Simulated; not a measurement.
# Phonons of ScGa₃

ScGa₃, cubic, space group Pm3̄m (No. 221), a = 4.053 Å. The plot shows phonons computed with PBEsol by linear response on a 3 × 3 × 3 mesh of wavevectors (a plane-wave cutoff of 420 eV and 9 × 9 × 9 k-points), at the computed lattice constants. The density of states is smoothed a little. Dots mark the points of the path between which the lines are smooth curves.

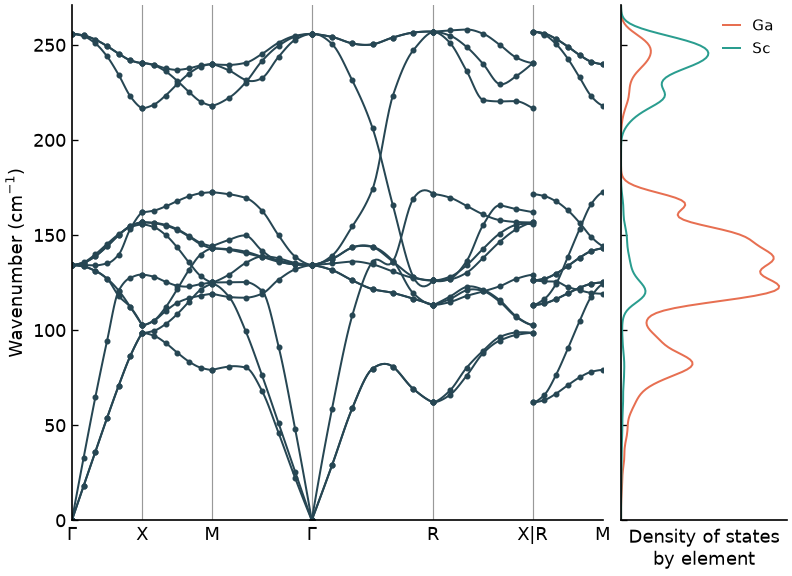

The primitive cell holds four atoms, which makes 12 branches: three acoustic ones and nine optical ones. A gap from 174 to 206 cm⁻¹ parts the lower 9 branches from the upper 3. Ga has most of the kinetic energy under the gap (about 95 %), Sc over it (about 80 %). Half of the modes lie below 139 cm⁻¹. The slopes of the acoustic branches next to Γ give speeds of sound towards X of 2.6 km/s for the two transverse waves and 4.8 km/s for the longitudinal one. At 300 K the thermal energy kT corresponds to 209 cm⁻¹; the harmonic heat capacity then reaches 95 % of the classical 3R per mole of atoms. The zero-point energy comes to 28 meV per atom.

Measured cost: 32 s on 1 × NVIDIA GB200 (shared by up to 2 runs) with 16 threads of Arm Neoverse V2, shared host (DFPT phonons and electron-phonon coupling, PBEsol, ScGa3, 4 atoms, k-mesh 9×9×9, cutoff 420 eV, q-mesh 3×3×3, dense mesh 12×12×12).
